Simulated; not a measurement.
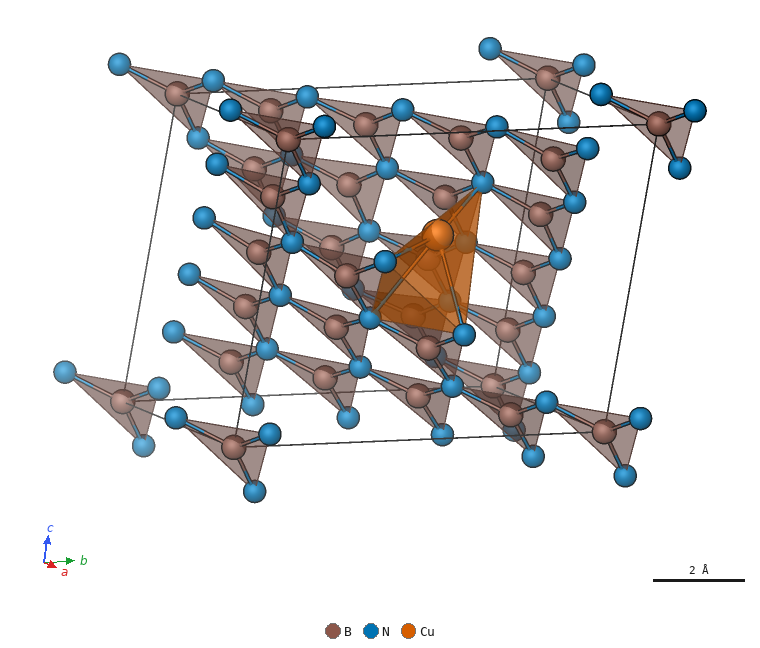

Fig. 1: The structure as given in the input (polyhedral view of the cell of the calculation, seen slightly off an axis; polyhedra are completed across the faces of the cell). An atom can appear more than once, as a periodic image.

# Single-point calculation, with input and output: CuB₂₄N₂₄ (charge +1) (part 1 of 2)

System: CuB₂₄N₂₄ (defect cell, 49 atoms in the cell, total charge +1).
Method: DFT, PBE, dispersion d3bj, plane waves, PAW, spin-polarised.

The structure derives from a Materials Project entry.

The input:
```yaml
crystal:
  lattice:
    - [-6.2652845342, -3.6172637124, 3.2948837584]
    - [-7.5183414411, 1.446905485, -3.2948837584]
    - [-2.5061138137, -7.2345274247, -3.2948837584]
  atoms:
    - { symbol: B, position: [0.9993462085, 0.0008642148, 0.000142251] }
    - { symbol: B, position: [0.8339354186, 0.7919479117, 0.0408394955] }
    - { symbol: B, position: [0.8382386867, 0.0383270604, 0.7885397844] }
    - { symbol: B, position: [0.661407245, 0.5868169936, 0.0872376171] }
    - { symbol: B, position: [0.1650097792, 0.2094849499, 0.9591658084] }
    - { symbol: B, position: [0.6527464487, 0.8429901629, 0.8425846363] }
    - { symbol: B, position: [0.1697240254, 0.4563951927, 0.7063157175] }
    - { symbol: B, position: [0.6693866081, 0.0816571421, 0.5809924738] }
    - { symbol: B, position: [0.1707682729, 0.7069020332, 0.4547710725] }
    - { symbol: B, position: [0.1654333213, 0.9596295456, 0.2085154568] }
    - { symbol: B, position: [0.4913383829, 0.3800690174, 0.1309771811] }
    - { symbol: B, position: [0.4751993072, 0.6393270634, 0.8947679353] }
    - { symbol: B, position: [1.0105204557, 0.2428144767, 0.7454475083] }
    - { symbol: B, position: [0.4816573588, 0.8906837294, 0.6346543233] }
    - { symbol: B, position: [1.032188726, 0.4843652651, 0.4805422796] }
    - { symbol: B, position: [0.4966312059, 0.1278874886, 0.3764637967] }
    - { symbol: B, position: [1.0097993104, 0.7460437183, 0.2426488464] }
    - { symbol: B, position: [0.3190775275, 0.4248009832, 0.9256838608] }
    - { symbol: B, position: [0.3133074601, 0.6769007976, 0.6759630698] }
    - { symbol: B, position: [0.8612695296, 0.2702601308, 0.5230525895] }
    - { symbol: B, position: [0.3247552765, 0.92267311, 0.4210781617] }
    - { symbol: B, position: [0.8559818411, 0.5286283338, 0.274639964] }
    - { symbol: B, position: [0.6759122444, 0.326671865, 0.3258770725] }
    - { symbol: B, position: [0.3292123612, 0.1694923771, 0.1688904044] }
    - { symbol: "N", position: [0.1276410795, 0.5468935326, 0.5457707529] }
    - { symbol: "N", position: [0.9673650089, 0.3333869122, 0.5819633536] }
    - { symbol: "N", position: [0.9684046746, 0.5832934466, 0.3313757324] }
    - { symbol: "N", position: [0.7927665382, 0.1282631916, 0.6293798872] }
    - { symbol: "N", position: [0.2683187305, 0.7702477295, 0.5188511294] }
    - { symbol: "N", position: [0.802616504, 0.3732886683, 0.3721114712] }
    - { symbol: "N", position: [0.2733002273, 0.0170333925, 0.2663258745] }
    - { symbol: "N", position: [0.7838241955, 0.6356717026, 0.1345447986] }
    - { symbol: "N", position: [0.2717966596, 0.2677516799, 0.0172649297] }
    - { symbol: "N", position: [0.2649045882, 0.5214460613, 0.7715775174] }
    - { symbol: "N", position: [0.5976179749, 0.9397656457, 0.6889808731] }
    - { symbol: "N", position: [0.6147354886, 0.1784283594, 0.4279731518] }
    - { symbol: "N", position: [0.1141778401, 0.8040916719, 0.3030427674] }
    - { symbol: "N", position: [0.6095581567, 0.4317573734, 0.1812199229] }
    - { symbol: "N", position: [0.1090929538, 0.0571565168, 0.0562497393] }
    - { symbol: "N", position: [0.5899839261, 0.6946351217, 0.9451064606] }
    - { symbol: "N", position: [0.1140237393, 0.3039391133, 0.8031211068] }
    - { symbol: "N", position: [0.4323384966, 0.9805510069, 0.4789990536] }
    - { symbol: "N", position: [0.4394653767, 0.2254612544, 0.225131346] }
    - { symbol: "N", position: [0.9459339097, 0.8468226579, 0.0957507523] }
    - { symbol: "N", position: [0.422990723, 0.4845714407, 0.9863234672] }
    - { symbol: "N", position: [0.9480601186, 0.0953123724, 0.8443234815] }
    - { symbol: "N", position: [0.772805148, 0.8924441982, 0.8918118064] }
    - { symbol: "N", position: [0.4197276165, 0.7379642702, 0.7371274159] }
    - { symbol: Cu, position: [0.6918926571, 0.552820784, 0.6157635684], spin: 2.0 }
  host:
    lattice:
      - [1.2530569068, 0.7234527425, 3.2948837584]
      - [-1.2530569068, 0.7234527425, 3.2948837584]
      - [0.0, -1.446905485, 3.2948837584]
    atoms:
      - { symbol: B, position: [0.9996975441, 0.9996975441, 0.9996975441] }
      - { symbol: "N", position: [0.3327354559, 0.3327354559, 0.3327354559] }
  symmetry: { detect: false }
total_charge: 1
basis:
  ecutwfc: 420
  xc_grid: 2
kpoints:
  mp_grid: { grid: [1, 1, 1], shift: [0.0, 0.0, 0.0] }
hamiltonian:
  xc: pbe
  dispersion: d3bj
scf:
  occupations: { method: gaussian, width: 0.01 }
  algorithm: direct_min
output:
  forces: true
  eigenvalues: true
magnetization:
  spin_polarized: true
```

Run on 4 threads of Arm Neoverse V2, 24 GiB of memory available, shared host.

Run as:
```bash
dft run input.yaml --threads 4 --pin off --max-ram 10240MiB --backend cpu --events-out ev --progress --plain --runs-dir out
```

Log:
```
Engine: dft, aarch64-unknown-linux-gnu
Pseudopotentials: kind: paw
Pseudopotential: B, paw, valence charge 3, recommended cutoff 420 eV (normal), B.paw
Pseudopotential: N, paw, valence charge 5, recommended cutoff 420 eV (normal), N.paw
Pseudopotential: Cu, paw, valence charge 19, recommended cutoff 420 eV (normal), Cu.paw
Functional definition: PBE
  parameter kappa = 0.804
  parameter beta = 0.06672455060314922
  exchange = pbe_x(kappa = kappa, mu = beta*pi^2/3)
  correlation = pbe_c(beta = beta)
Crystal: 49 atoms, lattice volume = 430.114 Å³
Basis set: ecut = 420 eV, 8403 PW (Γ), exchange–correlation on 108×120×120 points (8 copies of the dense FFT grid, shifted against one another)
Bands: 155, of which v1, the nominal top of the filled ones, is band 105 counted from 1 (104 counted from 0)
Symmetry: 1 space group operations
k-points: 1
Non-local potential: B, projectors of the file, l = 0: 2, l = 1: 2, l = 2: 1
Non-local potential: N, projectors of the file, l = 0: 2, l = 1: 2, l = 2: 1
Non-local potential: Cu, projectors of the file, l = 0: 3, l = 1: 2, l = 2: 3, l = 3: 1
PAW form: soft (Blöchl's): semilocal exchange-correlation on the pseudo side does not see the compensation charge
PAW one-centre angular grid: B, 110 points (default); XC on 64 Gauss nodes
PAW one-centre angular grid: N, 110 points (default); XC on 64 Gauss nodes
PAW one-centre angular grid: Cu, 590 points (default); XC on 64 Gauss nodes
Initial density: superposition of atomic densities (chi_scale 0.1, normalization cell, long waves kept (reshape's long-wave potential 0.39 eV rms))
Starting moments: Σ|m| = 2 μB on 1 of 49 sites
Initial wavefunctions: pseudopotential atomic-orbital guess
Functional: x = pbe(κ = 0.804, μ = 0.2195149727645171), c = pbe(β = 0.06672455060314922)
iter 1 solved again at ethr=4.78e-2 eV; its pass at ethr=1.00e-1 eV (dr2=1.00e2 eV) is discarded
SCF iter   1: F=—  HF=-19689.518679 eV  |F-HF|=—  |Δ(HF+E_count)|=         —  Δρ=1.05e-1 (↑7.41e-2 ↓1.05e-1)  dr2=1.00e2  dr2_m=8.27e0  M=0.000 μB ∫|m|=0.154 μB  β_m=0.30  ethr=4.78e-2  ⟨swp⟩=2.0  Hψ=1721  notcnv=0
preconditioner: auto → Resta (q_TF=auto, 2.421 Å⁻¹)  ε∞=3.3  [insulator: Δε(μ)=4.466 eV  Ē_g=16.724 eV  σ=0.010 eV  W_gap=1.00  n_scr=96 (ndim 8)  ℏωp=25.4 eV  f_vac=0.000  D(μ)=0.00/eV (n_scr^D=0)  ε∞_Penn≈3.3]
spin=Collinear: Resta preconditioning applied to the charge; magnetization (m = ρ↑ − ρ↓) channel mixes plain (no charge-response kernel on spin).
SCF iter   2: F=—  HF=-19666.059844 eV  |F-HF|=—  |Δ(HF+E_count)|=    2.35e1  Δρ=5.86e-2 (↑4.92e-2 ↓5.86e-2)  dr2=3.30e1  dr2_m=4.07e0  M=0.000 μB ∫|m|=0.153 μB  β_m=0.30  ethr=4.78e-2  ⟨swp⟩=2.5  Hψ=623  notcnv=0
SCF iter   3: F=—  HF=-19656.834641 eV  |F-HF|=—  |Δ(HF+E_count)|=    9.23e0  Δρ=3.49e-2 (↑3.49e-2 ↓2.59e-2)  dr2=5.47e0  dr2_m=1.84e0  M=0.000 μB ∫|m|=0.211 μB  β_m=0.30  ethr=1.57e-2  ⟨swp⟩=5.0  Hψ=840  notcnv=0
SCF iter   4: F=—  HF=-19655.948058 eV  |F-HF|=—  |Δ(HF+E_count)|=   8.87e-1  Δρ=2.71e-2 (↑8.36e-3 ↓2.71e-2)  dr2=1.75e0  dr2_m=1.06e0  M=0.000 μB ∫|m|=0.118 μB  β_m=0.30  ethr=2.61e-3  ⟨swp⟩=4.0  Hψ=835  notcnv=0
SCF iter   5: F=—  HF=-19655.715019 eV  |F-HF|=—  |Δ(HF+E_count)|=   2.33e-1  Δρ=2.39e-2 (↑2.39e-2 ↓5.17e-3)  dr2=1.94e0  dr2_m=4.70e-1  M=0.000 μB ∫|m|=0.162 μB  β_m=0.30  ethr=8.34e-4  ⟨swp⟩=7.0  Hψ=825  notcnv=0
iter 6 solved again at ethr=3.88e-5 eV; its pass at ethr=8.34e-4 eV (dr2=8.14e-2 eV) is discarded
SCF iter   6: F=—  HF=-19655.483948 eV  |F-HF|=—  |Δ(HF+E_count)|=   2.31e-1  Δρ=1.01e-2 (↑1.01e-2 ↓7.65e-3)  dr2=8.18e-2  dr2_m=2.92e-1  M=0.000 μB ∫|m|=0.096 μB  β_m=0.30  ethr=3.88e-5  ⟨swp⟩=7.0  Hψ=1338  notcnv=0
SCF iter   7: F=—  HF=-19655.530624 eV  |F-HF|=—  |Δ(HF+E_count)|=   4.67e-2  Δρ=7.57e-3 (↑7.57e-3 ↓5.21e-3)  dr2=2.22e-2  dr2_m=1.59e-1  M=0.000 μB ∫|m|=0.076 μB  β_m=0.30  ethr=3.88e-5  ⟨swp⟩=5.5  Hψ=864  notcnv=0
Mixer restart at iter 7: flushing history
spin-set hold released at iteration 7 (site moments contracting): the magnetisation degrees of freedom join the quasi-Newton model from the next iteration; the mixer history was flushed
SCF iter   8: F=—  HF=-19655.536337 eV  |F-HF|=—  |Δ(HF+E_count)|=   5.71e-3  Δρ=5.56e-3 (↑3.99e-3 ↓5.56e-3)  dr2=9.89e-3  dr2_m=8.89e-2  M=0.000 μB ∫|m|=0.056 μB  ethr=1.06e-5  ⟨swp⟩=4.0  Hψ=726  notcnv=0
Mixer restart at iter 8: flushing history
SCF iter   9: F=—  HF=-19655.550641 eV  |F-HF|=—  |Δ(HF+E_count)|=   1.43e-2  Δρ=6.79e-4 (↑6.79e-4 ↓6.32e-4)  dr2=1.23e-3  dr2_m=1.37e-3  M=0.000 μB ∫|m|=0.016 μB  ethr=4.71e-6  ⟨swp⟩=5.0  Hψ=855  notcnv=0
SCF iter  10: F=—  HF=-19655.550504 eV  |F-HF|=—  |Δ(HF+E_count)|=   1.37e-4  Δρ=2.64e-4 (↑7.10e-5 ↓2.64e-4)  dr2=2.55e-4  dr2_m=4.02e-5  M=0.000 μB ∫|m|=0.004 μB  ethr=5.85e-7  ⟨swp⟩=3.5  Hψ=663  notcnv=0
SCF iter  11: F=—  HF=-19655.550445 eV  |F-HF|=—  |Δ(HF+E_count)|=   5.96e-5  Δρ=4.57e-5 (↑3.94e-5 ↓4.57e-5)  dr2=2.81e-5  dr2_m=3.79e-6  M=0.000 μB ∫|m|=0.001 μB  ethr=1.21e-7  ⟨swp⟩=3.0  Hψ=541  notcnv=0
SCF iter  12: F=—  HF=-19655.550438 eV  |F-HF|=—  |Δ(HF+E_count)|=   7.02e-6  Δρ=8.00e-6 (↑8.00e-6 ↓4.68e-6)  dr2=9.49e-7  dr2_m=6.48e-8  M=0.000 μB ∫|m|=0.000 μB  ethr=1.34e-8  ⟨swp⟩=2.0  Hψ=520  notcnv=0
SCF iter  13: F=—  HF=-19655.550437 eV  |F-HF|=—  |Δ(HF+E_count)|=   1.85e-7  Δρ=1.44e-6 (↑9.46e-7 ↓1.44e-6)  dr2=1.90e-8  dr2_m=2.64e-9  M=0.000 μB ∫|m|=0.000 μB  ethr=4.52e-10  ⟨swp⟩=3.5  Hψ=539  notcnv=0
SCF iter  14: F=-19655.550437 eV  HF=-19655.550437 eV  |F-HF|=2.44e-10  |Δ(HF+E_count)|=  4.77e-10  Δρ=2.15e-7 (↑2.15e-7 ↓1.99e-7)  dr2=3.57e-10  dr2_m=8.96e-11  M=0.000 μB ∫|m|=0.000 μB  ethr=9.05e-12  ⟨swp⟩=3.5  Hψ=670  notcnv=0
SCF iter  15: F=-19655.550437 eV  HF=-19655.550437 eV  |F-HF|=2.33e-10  |Δ(HF+E_count)|=  1.09e-11  Δρ=2.18e-7 (↑2.18e-7 ↓1.99e-7)  dr2=3.62e-10  dr2_m=9.14e-11  M=0.000 μB ∫|m|=0.000 μB  ethr=8.20e-12 (applied; sched 1.00e-12)  ⟨swp⟩=3.5  Hψ=691  notcnv=0
SCF 1 converged in 15 iterations: F = -19655.550437 eV  dr2 = 3.62e-10
  Residual-converged pass: ⟨swp⟩=2.0  Hψ=329  notcnv=0  max |occ|·‖R‖ = 6.5e-6 eV (tolerance 6.7e-6 eV)  dr2=3.65e-10  dr2_m=9.28e-11  dr2_onsite=5.44e-11  max |Δocc| = 0.0e0
  greatest PAW one-centre occupation: 1.000 electrons in one spin orbital (limit 2), on the Cu atom at site 48 (counted from 0), in its partial waves of l = 0
```

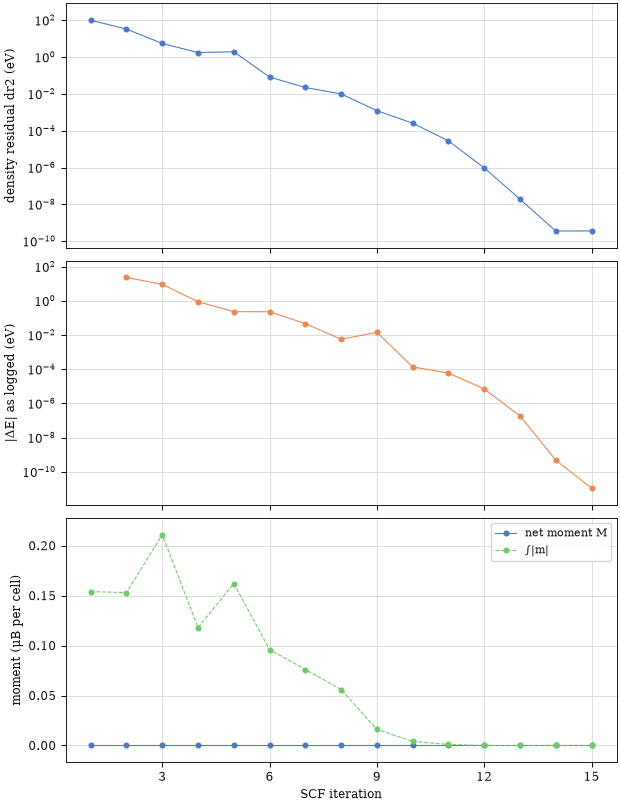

Fig. 2: Convergence of the self-consistent field: density residual dr2, size of the energy change and magnetic moment against the SCF iteration. The residual falls almost steadily, with no more than small rises. The net moment stays at 0.0 μB per cell, and ∫|m| falls to zero.

Timing: the run behind this (49 atoms in its input) took 21 s on 4 threads of Arm Neoverse V2. The machine was shared, so the time is rough. The program was a development build.
